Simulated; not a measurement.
# HRh (Fm-3m): relaxing the cell for a phonon run

Aim: bring HRh (Fm-3m) to small forces and stress, as phonons need.

Calculated with an electronic-structure code; DFT PBEsol, scalar-relativistic, plane waves, PAW; PAW set soft_1.

## (1) Set-up

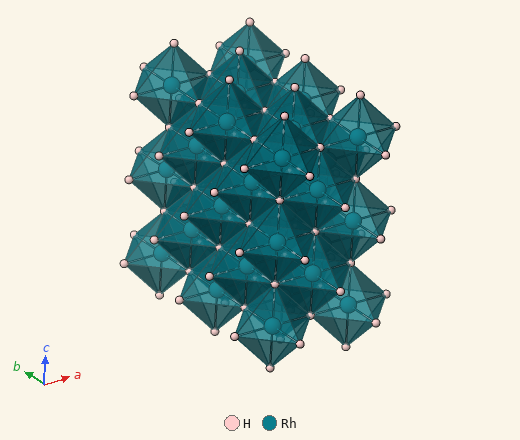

Start, viewed from a free direction; hydrogen pink, rhodium blue. 1×2×2 cells are drawn. This picture shows the conventional cell, with its axes. Some periodic images of atoms are drawn too.

## (2) A coarse first look

First a cheap look: the gap decides the mesh and the occupations, the pressure tells how far the cell has to move.

Input file input.yaml:

```yaml
crystal:
  lattice:
    - [0.0, 2.0124788818, 2.0124788818]
    - [2.0124788818, 0.0, 2.0124788818]
    - [2.0124788818, 2.0124788818, 0.0]
  atoms:
    - { symbol: H, position: [0.5, 0.5, 0.5] }
    - { symbol: Rh, position: [0.0, 0.0, 0.0], spin: 1.0 }
kpoints:
  mp_grid: { grid: [8, 8, 8] }
hamiltonian:
  xc: pbesol
  pseudopotentials: { kind: paw, paw: { folder: soft_1 }, xc_functional: pbe }
scf:
  occupations: { method: gaussian, width: 0.1 }
  lower_state_search: "off"
output:
  forces: true
  stress: true
  eigenvalues: true
  populations: true
magnetization:
  spin_polarized: true
```

Command:

```console
dft run input.yaml --threads 4 --pin off --max-ram 10240MiB --backend cpu --events-out ev --progress --plain --runs-dir out
```

Numbers of over 12 decimals in the logs are rounded to 6 here.

The log of the run:

```text
Engine: dft, x86_64-unknown-linux-gnu
Pseudopotentials: kind: paw
Pseudopotential: H, paw, valence charge 1, recommended cutoff 420 eV (normal), soft_1/H.paw
Pseudopotential: Rh, paw, valence charge 17, recommended cutoff 420 eV (normal), soft_1/Rh.paw
Functional definition: PBEsol
  exchange = pbesol_x
  correlation = pbesol_c
[...]
k-point 2 ↑: bands = [... 5 lower, 15.9221, 16.9109, 16.9109, 18.4305, 18.4305, 26.9487, 34.1218, 38.6860, ... 1 higher]
  k-point 28 ↓: bands = [... 5 lower, 15.9873, 15.9873, 17.8767, 20.0522, 24.5181, 26.5426, 26.5426, 27.7950, ... 1 higher]
--- Löwdin populations: 2 sites ---
  site symbol       q [e]    m [muB]
     0      H      1.0539    -0.0000
     1     Rh     16.8369    -0.0000
  spilling = 0.006067 (of n_electrons = 18.000000)
[key lines of the parts left out:]
SCF converged after 21 iterations
Magnetization: -0.0000 μB (9.0000 up, 9.0000 down)
Free energy (F): -6354.465378 eV
Fermi energy:    19.551146 eV
P = ⅓ Tr σ = -6.6646 GPa (-66.646 kbar)
```

Run time: 0.91 s. Hardware: 4 threads of Intel Xeon Platinum 8375C at 2.90GHz (Ice Lake), shared host; peak memory 0.3 GiB; 2.4 s of CPU time.

This step gave:

```yaml
pressure: -6.665 GPa
volume_per_atom: 8.151 Å³
gap_on_the_k_mesh: 0 eV
```

The coarse mesh shows no gap and a pressure of -6.7 GPa.

## (3) Bringing the structure to rest

Harmonic phonons are second derivatives at a point where the forces vanish, and they are wanted at zero stress, so atoms and cell are relaxed first.

Input file input.yaml:

```yaml
crystal:
  lattice:
    - [0.0, 2.0124788818, 2.0124788818]
    - [2.0124788818, 0.0, 2.0124788818]
    - [2.0124788818, 2.0124788818, 0.0]
  atoms:
    - { symbol: H, position: [0.5, 0.5, 0.5] }
    - { symbol: Rh, position: [0.0, 0.0, 0.0] }
kpoints:
  mp_grid: { grid: [18, 18, 18] }
hamiltonian:
  xc: pbesol
  pseudopotentials: { kind: paw, paw: { folder: soft_1 }, xc_functional: pbe }
scf:
  occupations: { method: gaussian, width: 0.1 }
output:
  forces: true
  stress: true
  eigenvalues: true
  write_density: true
  write_potential: true
  elf: true
  volumetric_format: npy
relax:
  adjacent_minimum: "off"
  f_tol: 0.005
  max_steps: 80
  cell: { stress_tol: 0.05 }
```

The log of the run:

```text
[...]
Crystal: 2 atoms, lattice volume = 16.301 Å³
Basis set: ecut = 420 eV, 331 PW (Γ), exchange–correlation on 40×40×40 points (8 copies of the dense FFT grid, shifted against one another)
Bands: 13, of which v1, the nominal top of the filled ones, is band 9 counted from 1 (8 counted from 0)
Symmetry: 48 space group operations
[...]
k-points: 195 of 5832
[...]
SCF iter   1: F=—  HF=-6355.017457 eV  |F-HF|=—  |Δ(HF+E_count)|=         —  Δρ=1.01e-1  dr2=1.88e0  ethr=3.10e-3  ⟨swp⟩=4.9  Hψ=12514  notcnv=0
[...]
SCF iter   7: F=-6354.458600 eV  HF=-6354.458600 eV  |F-HF|=4.73e-11  |Δ(HF+E_count)|=   1.30e-9  Δρ=6.69e-7  dr2=6.49e-11  ethr=3.81e-11  ⟨swp⟩=4.0  Hψ=11910  notcnv=0
SCF 1 converged in 7 iterations: F = -6354.458600 eV  dr2 = 6.49e-11
[...]
relax step   1: F+E_penalty+E_count = -6354.45859989 eV  Δ(F+E_penalty+E_count) = +0.000e0 eV  max|allowed force component| = 3.155e-30 eV/Å  Δτ_max = 0.0000 Å  P = -6.429 GPa  Ω = 16.301 Å³  (7 SCF iters, dr2 threshold 1.00e-7 eV, accepted)
Crystal: 2 atoms, lattice volume = 15.448 Å³
Basis set: ecut = 420 eV, 307 PW (Γ), exchange–correlation on 40×40×40 points (8 copies of the dense FFT grid, shifted against one another)
[...]
iter 1 solved again at ethr=3.23e-5 eV; its pass at ethr=3.10e-3 eV (dr2=5.81e-3 eV) is discarded
[...]
SCF iter   5: F=-6354.458448 eV  HF=-6354.458448 eV  |F-HF|=1.90e-9  |Δ(HF+E_count)|=   1.73e-6  Δρ=8.19e-6  dr2=4.29e-9  ethr=1.11e-9  ⟨swp⟩=8.0  Hψ=16635  notcnv=0
SCF 2 converged in 5 iterations: F = -6354.458448 eV  dr2 = 4.29e-9
relax step   2: F+E_penalty+E_count = -6354.45844778 eV  Δ(F+E_penalty+E_count) = +1.521e-4 eV  max|allowed force component| = 3.944e-31 eV/Å  Δτ_max = 0.0000 Å  P = +7.579 GPa  Ω = 15.448 Å³  energy of the carried Pulay correction = +9.763e-4 eV  (5 SCF iters, dr2 threshold 2.00e-7 eV, rejected (line search))
Crystal: 2 atoms, lattice volume = 15.898 Å³
[...]
SCF iter   7: F=-6354.467772 eV  HF=-6354.467772 eV  |F-HF|=1.82e-12  |Δ(HF+E_count)|=    0.00e0  Δρ=1.77e-8  dr2=1.12e-14  ethr=1.00e-12  ⟨swp⟩=5.0  Hψ=9178  notcnv=0
SCF 3 converged in 7 iterations: F = -6354.467772 eV  dr2 = 1.12e-14
relax step   3: F+E_penalty+E_count = -6354.46777180 eV  Δ(F+E_penalty+E_count) = -9.172e-3 eV  max|allowed force component| = 1.643e-31 eV/Å  Δτ_max = 0.0000 Å  P = -0.354 GPa  Ω = 15.898 Å³  energy of the carried Pulay correction = +4.547e-4 eV  (7 SCF iters, accepted)
[...]
relax step   4: F+E_penalty+E_count = -6354.46782050 eV  Δ(F+E_penalty+E_count) = -4.870e-5 eV  max|allowed force component| = 1.709e-30 eV/Å  Δτ_max = 0.0000 Å  P = -0.003 GPa  Ω = 15.877 Å³  energy of the carried Pulay correction = +4.793e-4 eV  (3 SCF iters, dr2 threshold 2.00e-7 eV, accepted)
[...]
SCF iter   5: F=-6354.467356 eV  HF=-6354.467356 eV  |F-HF|=9.09e-13  |Δ(HF+E_count)|=  2.96e-10  Δρ=1.96e-7  dr2=1.77e-12  ethr=1.00e-12  ⟨swp⟩=5.0  Hψ=9595  notcnv=0
SCF 5 converged in 5 iterations: F = -6354.467356 eV  dr2 = 1.77e-12
relax step   5: F+E_penalty+E_count = -6354.46735559 eV  Δ(F+E_penalty+E_count) = +4.649e-4 eV  max|allowed force component| = 1.446e-30 eV/Å  Δτ_max = 0.0000 Å  P = -0.001 GPa  Ω = 15.877 Å³  stress off target by 6.17e-4 GPa  SCF on the basis re-selected at this cell (its energy is not comparable with the rows above)  (5 SCF iters)
basis re-selected at this cell: Δ(F+E_penalty+E_count) = +4.649e-4 eV, ΔP = +0.002 GPa vs the last step (what re-selecting the basis moved, of the pressure what is left beyond the Pulay correction that the steps carried, after the strain that the cell walked since its last selection, with what the two solves' SCF thresholds leave and, on support functions, any second-order correction that the steps lacked; it is no m [...]
SCF converged after 5 iterations
Free energy (F): -6354.467356 eV
[...]
Internal energy: -6354.455073 eV  (E = F + TS)
E sigma→0 (E₀):  -6354.461215 eV
Entropy (-TS):   -0.012282 eV (-6.141 meV/atom)
Fermi energy:    20.297926 eV
[...]
--- Stress (GPa, compression-positive) ---
       -0.000617       0.000000      -0.000000
        0.000000      -0.000617       0.000000
       -0.000000       0.000000      -0.000617
  P = ⅓ Tr σ = -0.0006 GPa (-0.006 kbar)
--- Band table (eV; the first three rows and the last of 195) ---
  k-point 0: bands = [... 5 lower, 17.3204, 17.3204, 17.3204, 18.9230, 18.9230, 32.0119, 35.1213, 37.0498]
  k-point 1: bands = [... 5 lower, 17.2684, 17.3614, 17.3614, 18.8924, 18.8924, 31.4897, 35.2594, 37.2060]
  k-point 2: bands = [... 5 lower, 17.1205, 17.4646, 17.4646, 18.8263, 18.8263, 30.3899, 35.6032, 37.6565]
  k-point 194: bands = [... 5 lower, 16.1905, 16.9189, 18.5605, 20.7797, 25.3807, 26.7325, 27.9623, 28.6980]
--- Relaxed structure (4 steps of the walk, 3 accepted, 1 SCFs on fresh bases) ---
  F+E_penalty+E_count = -6354.46735559 eV   max|allowed force component| = 1.446e-30 eV/Å   (the final SCF, on the basis selected at the relaxed cell)
  cell:  # Å, volume = 15.8768 Å³
    - [0, 1.994855, 1.994855]
    - [1.994855, 0, 1.994855]
    - [1.994855, 1.994855, 0]
  atoms:
    - { symbol: H, position: [0.500000, 0.500000, 0.500000] }
    - { symbol: Rh, position: [0, 0, 0] }
```

Run time: 3.5 s. Hardware: 4 threads; peak memory 0.4 GiB.

Step by step:

```tsv
step	energy less that of the first step (eV)	largest force component (eV/Å)	pressure (GPa)	volume (Å³)
1	0.0000	0.0000	-6.43	16.30
2	0.0002	0.0000	7.58	15.45
3	-0.0092	0.0000	-0.35	15.90
4	-0.0092	0.0000	0.00	15.88
5*	-0.0088	0.0000	0.00	15.88
```

Relaxation steps marked * repeat the geometry before them on a plane-wave basis chosen anew for their cell, so energy and pressure can jump there. Relaxation step 2 was tried and not accepted.

The run keeps the 48 symmetry operations that it works with, so distortions that break them were not tested.

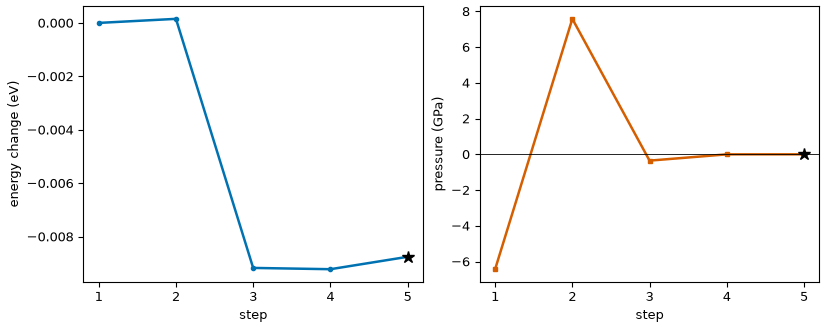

Energy and pressure along the relaxation. Stars mark steps on a basis chosen anew.

```tsv
conventional cell, symmetrised	before	after	change
a (Å)	4.025	3.990	-0.9 %
b (Å)	4.025	3.990	-0.9 %
c (Å)	4.025	3.990	-0.9 %
volume (Å³/atom)	8.15	7.94	-2.6 %
```

Final coordinates:

```xyz
2
Lattice="0.0000 1.9949 1.9949 1.9949 0.0000 1.9949 1.9949 1.9949 0.0000" Properties=species:S:1:pos:R:3 pbc="T T T"
H     1.9949    1.9949    1.9949
Rh    0.0000    0.0000    0.0000
```

This step gave:

```
pressure        : -6.17e-4 GPa
volume per atom : 7.938 Å³
```

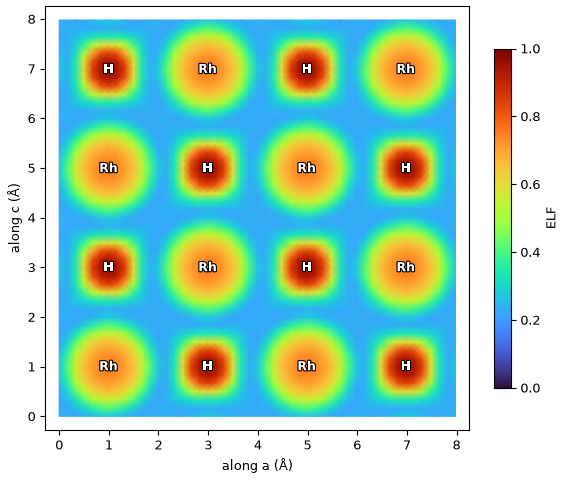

ELF in the ac plane of the conventional cell at fractional y = 0.000, with atoms of H and Rh within 0.2 Å of it. It is the smooth field of the valence electrons, not physical close to the nuclei. The map starts off the cell's origin, so that atoms lie inside it.

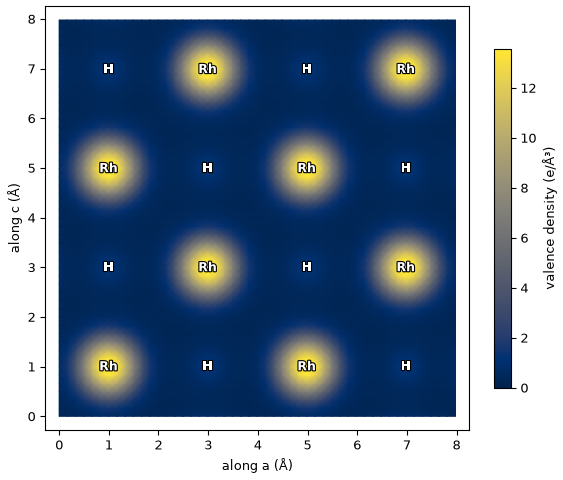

Valence density in the ac plane of the conventional cell at fractional y = 0.000, with atoms of H and Rh within 0.2 Å of it. It is the smooth field of the valence electrons, not physical close to the nuclei. The map starts off the cell's origin, so that atoms lie inside it.

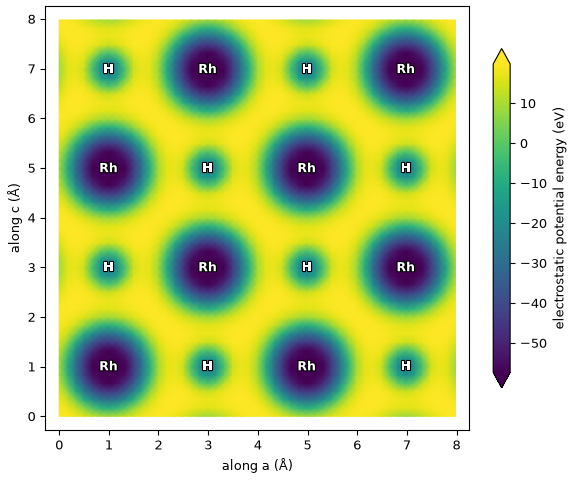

Electrostatic potential energy in the ac plane of the conventional cell at fractional y = 0.000, with atoms of H and Rh within 0.2 Å of it. With pseudopotentials it is smooth inside the atoms' cores, unlike the true potential. The map starts off the cell's origin, so that atoms lie inside it.

In this step the volume went from 8.15 to 7.94 Å³/atom.

## (4) Relaxing to small forces for the phonons

Phonons need a cell at rest on their own settings, so the relaxation is repeated with tight tolerances on forces and stress on the k mesh and occupations of the first response run.

Input file input.yaml:

```yaml
crystal:
  lattice:
    - [0.0, 1.9948554902, 1.9948554902]
    - [1.9948554902, 0.0, 1.9948554902]
    - [1.9948554902, 1.9948554902, 0.0]
  atoms:
    - { symbol: H, position: [0.5, 0.5, 0.5] }
    - { symbol: Rh, position: [0.0, 0.0, 0.0] }
kpoints:
  mp_grid: { grid: [20, 20, 20] }
hamiltonian:
  xc: pbesol
  pseudopotentials: { kind: paw, paw: { folder: soft_1 }, xc_functional: pbe }
scf:
  occupations: { method: methfessel_paxton, width: 0.2 }
output:
  forces: true
  stress: true
  eigenvalues: true
relax:
  adjacent_minimum: "off"
  f_tol: 0.001
  max_steps: 60
  cell: { stress_tol: 0.01 }
```

The log of the run:

```text
[...]
Crystal: 2 atoms, lattice volume = 15.877 Å³
Basis set: ecut = 420 eV, 331 PW (Γ), exchange–correlation on 40×40×40 points (8 copies of the dense FFT grid, shifted against one another)
Bands: 13, of which v1, the nominal top of the filled ones, is band 9 counted from 1 (8 counted from 0)
Symmetry: 48 space group operations
[...]
k-points: 256 of 8000
[...]
k-point 255: bands = [... 5 lower, 16.5393, 16.5393, 18.5029, 20.7848, 25.3644, 27.3711, 27.3711, 28.6815]
--- Relaxed structure (3 steps of the walk, 3 accepted, 1 SCFs on fresh bases) ---
[...]
cell:  # Å, volume = 15.8754 Å³
    - [0, 1.994795, 1.994795]
    - [1.994795, 0, 1.994795]
    - [1.994795, 1.994795, 0]
  atoms:
    - { symbol: H, position: [0.500000, 0.500000, 0.500000] }
    - { symbol: Rh, position: [0, 0, 0] }
[key lines of the parts left out:]
SCF converged after 4 iterations
Free energy (F): -6354.462621 eV
Fermi energy:    20.309182 eV
P = ⅓ Tr σ = 0.0001 GPa (0.001 kbar)
```

The job ended after 3.1 s (4 threads; peak memory 0.42 GiB).

Little changed from the start: no atom moved by 0.005 Å and no cell edge by 0.1 %.

Numbers from this step:

```
pressure : 1.44e-4 GPa
```

The forces vanish by symmetry and the pressure is 0.000 GPa, within the tolerances set. The cell now holds 7.94 Å³/atom.

## (5) Summary of results

| Quantity | Value |
| --- | --- |
| space group after relaxation (within 0.01 Å) | Fm-3m |
| lattice constant a | 3.990 Å |
| lattice constant b | 3.990 Å |
| lattice constant c | 3.990 Å |
| volume per atom | 7.94 Å³ |

The forces vanish by symmetry and the pressure is 0.000 GPa, within the tolerances set. The cell now holds 7.94 Å³/atom. The relaxation keeps the symmetry of its start, so it says nothing on stability against lower symmetry. Some magnetic starts kept moments in single points, but the one carried on lost them, and the others were not relaxed, so the runs shown are non-magnetic; if the real compound is magnetic, its cell and modes can differ much. The PAW files were made for PBE and serve the other functionals too.

[Logs are printed without paths, hosts, clocks, repeated set-up lines and the standing remarks that a program may print on its own settings, such as how far it seeks lower states.]

[Hosts, paths, dates, database ids (printed as entryN), source tags and the programs' standing remarks are cut or masked in the printed files.]
